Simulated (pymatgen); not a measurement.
# CsBr seen with X-rays and with neutrons

CsBr, cubic, space group Pm3̄m (No. 221), a = 4.286 Å. The two patterns below are simulations from the same structure, for Cu Kα₁ radiation (1.5406 Å) and neutrons of 1.5402 Å (without magnetic scattering). The axis d doesn’t depend on the wavelength, so lines of the same planes stand at the same place.

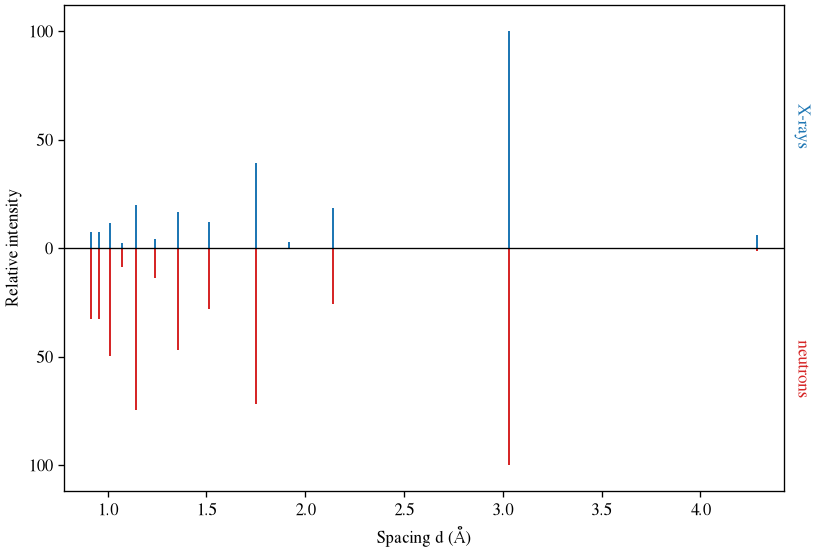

(110), at d = 3.031 Å, is the strongest line with both in the range shown. (321) goes from 20 % with X-rays to 75 % with neutrons. X-rays scatter from electrons, so Cs with 55 of them outweighs Br with 35, and the atoms' scattering falls off towards small d. Neutrons scatter from nuclei, without such a fall-off, and with scattering lengths that have nothing to do with the number of electrons: 5.4 fm for Cs and 6.8 fm for Br. Both patterns are scaled to their strongest line in the range shown; lines under about 2 % are missing.

Measured cost of the runs behind these results (pymatgen, CsBr), all on 1 thread of Arm Neoverse V2, shared host:

| run | wall time |
| --- | --- |
| X-ray powder pattern | 1.3 s |
| neutron powder pattern | 1.5 s |
